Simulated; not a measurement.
# Band structure of AgCl

AgCl in the cubic space group Pm3̄m, a = 3.277 Å. The plot shows bands calculated with the LDA functional (a plane-wave cutoff of 420 eV and 12 × 12 × 12 k-points). Dots are the computed points. Zero is the top of the valence band.

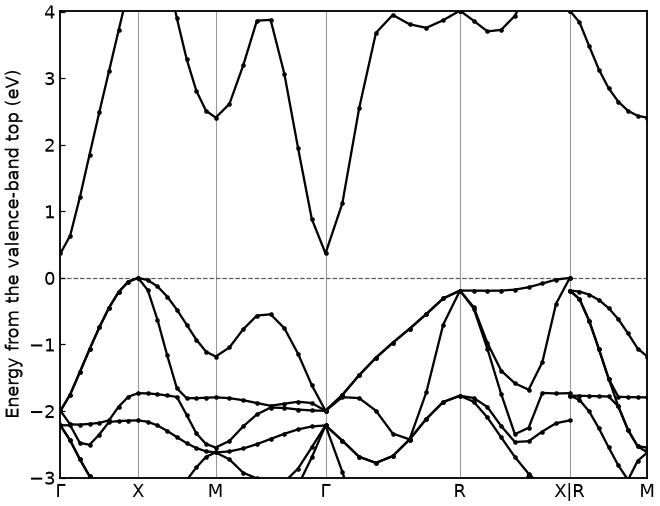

On the lines shown, the highest filled state is at X, the lowest empty one at Γ. The gap between them is 0.37 eV and indirect; the smallest vertical gap is 2.36 eV, at Γ. LDA as a rule gives too small a gap, so the measured one is probably larger. The run leaves out spin–orbit coupling, which splits some of these bands by up to a few tenths of an eV. AgCl normally takes another structure (Fm3̄m).

| point | highest filled (eV) | lowest empty (eV) | difference (eV) |
| --- | --- | --- | --- |
| Γ | −2.00 | 0.37 | 2.36 |
| X | 0.00 | 4.69 | 4.69 |
| M | −1.18 | 2.41 | 3.59 |
| R | −0.19 | 4.01 | 4.20 |

Some of these levels lie outside the frame of the plot.

Run times and hardware (LDA, AgCl, 2 atoms, k-mesh 12×12×12, cutoff 420 eV), all on 2 threads of Arm Neoverse V2, shared host:

| run | dense mesh | wall time |
| --- | --- | --- |
| cell relaxation | – | 2.9 s |
| SCF, dense-mesh levels and bands, from a saved state | 20×20×20 | 4.2 s |
